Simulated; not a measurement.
## Single-point calculation, with input and output: AlNaBH3

- system: AlNaBH3
- method: RHF-CCSD(T), frozen core/def2-TZVPP

The geometry is a minimum found at another level. The geometry comes from this level: PBE0-D4/def2-TZVP.

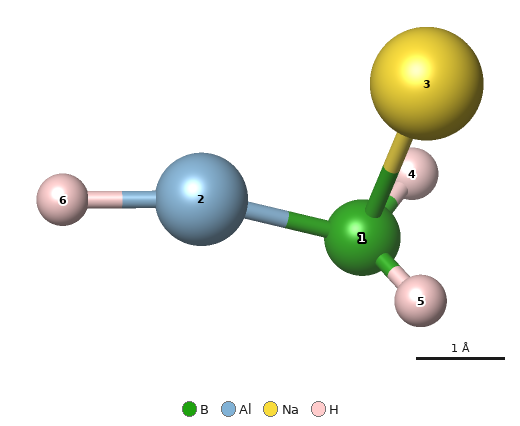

*The structure (ball-and-stick view, seen at a tilt; atoms are numbered from 1 in the order of the input). Sticks mark near contacts.*

## Results in brief

| quantity | value |
| --- | --- |
| outcome | converged |
| total energy | −11716.2937 eV |
| mean-field energy | −11704.7339 eV |
| CCSD correlation | −11.1727 eV |
| (T) correction | −0.3871 eV |
| T1 diagnostic | 0.021 |
| SCF solution under orbital rotations | stable within restricted orbitals |
| hardware | 2 threads of Arm Neoverse V2, 23 GiB of memory available, shared host |
| wall time | 14 s (CPU time 26 s) |
| peak memory | 0.92 GiB |

## Input
```yaml
crystal:
  periodic: [false, false, false]
  atoms:
    - {symbol: B, position_ang: [-0.564346, 0.089315, -0.625239]}
    - {symbol: Al, position_ang: [0.889708, 0.793107, 0.509537]}
    - {symbol: Na, position_ang: [-0.329043, -2.066976, 0.715255]}
    - {symbol: H, position_ang: [-0.287473, -0.640455, -1.550561]}
    - {symbol: H, position_ang: [-1.691042, 0.056181, -0.183712]}
    - {symbol: H, position_ang: [1.982197, 1.768818, 1.134720]}
basis:
  gaussian: {orbitals: def2-TZVPP}
correlation: {method: ccsd_t}
```

Run as:
```bash
dft run in.yaml --threads 2 --pin off --events-out ev --progress --plain --max-ram 4352MiB
```

## What the program printed
```
Functional definition: HF
  name "HF"
  cite "Fock, Z. Phys. 61, 126 (1930) doi:10.1007/BF01340294"
  parent pbe
  exchange = exact_x
  correlation = 0
958 factors; integrals over basis functions are off by at most 1.2e-3 eV
mean field evaluation 1: about -11701.4263 eV, gradient 2.7e1 eV
mean field evaluation 2: about -11701.4276 eV, gradient 2.7e1 eV
mean field evaluation 4: about -11704.6238 eV, gradient 2.8e0 eV
mean field evaluation 8: about -11704.7334 eV, gradient 1.5e-1 eV
mean field evaluation 16: about -11704.7165 eV, gradient 8.8e-1 eV
mean field evaluation 32: about -11699.8997 eV, gradient 1.6e-3 eV
mean field -11704.73390057 eV, -430.1410370922 hartree, gradient 3.4e-6 eV, S^2 0.000000; 0 other end points of the search recorded, 0 dependent functions left out; unrestricted orbitals would lower it
7 core orbitals not correlated: weight in the atoms' cores, before any rotation towards them, 1.000 or more for the frozen orbitals, at most 0.000 for the correlated occupied ones
reference -11704.73390057 eV, -430.1410370922 hartree; 9, 9 occupied and 131, 131 virtual orbitals, 958 factors
second order -10.20681174 eV of doubles, -0.00000000 eV of singles
cycle   1  -10.80815551 eV  change   -6.0e-1 eV  update   9.5e-2
cycle   2  -11.11001985 eV  change   -3.0e-1 eV  update   3.3e-2
cycle   3  -11.18241198 eV  change   -7.2e-2 eV  update   2.1e-2
cycle   4  -11.17416943 eV  change    8.2e-3 eV  update   8.2e-3
cycle   5  -11.17230900 eV  change    1.9e-3 eV  update   3.7e-3
cycle   6  -11.17258090 eV  change   -2.7e-4 eV  update   1.7e-3
cycle   7  -11.17249734 eV  change    8.4e-5 eV  update   6.3e-4
cycle   8  -11.17276137 eV  change   -2.6e-4 eV  update   3.0e-4
cycle   9  -11.17271721 eV  change    4.4e-5 eV  update   1.0e-4
cycle  10  -11.17267900 eV  change    3.8e-5 eV  update   3.7e-5
cycle  11  -11.17268683 eV  change   -7.8e-6 eV  update   1.6e-5
```

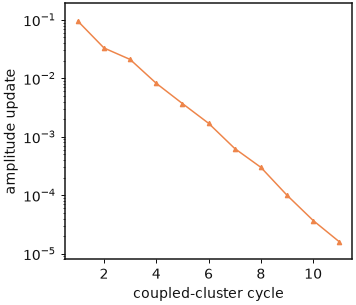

*Convergence of the coupled-cluster equations: amplitude update against the coupled-cluster cycle.*

The residual falls at every step.

```
perturbative correction -0.38712029 eV, -0.0142264084 hartree
Total energy: -11716.29370769 eV, -430.5658521683 hartree
```
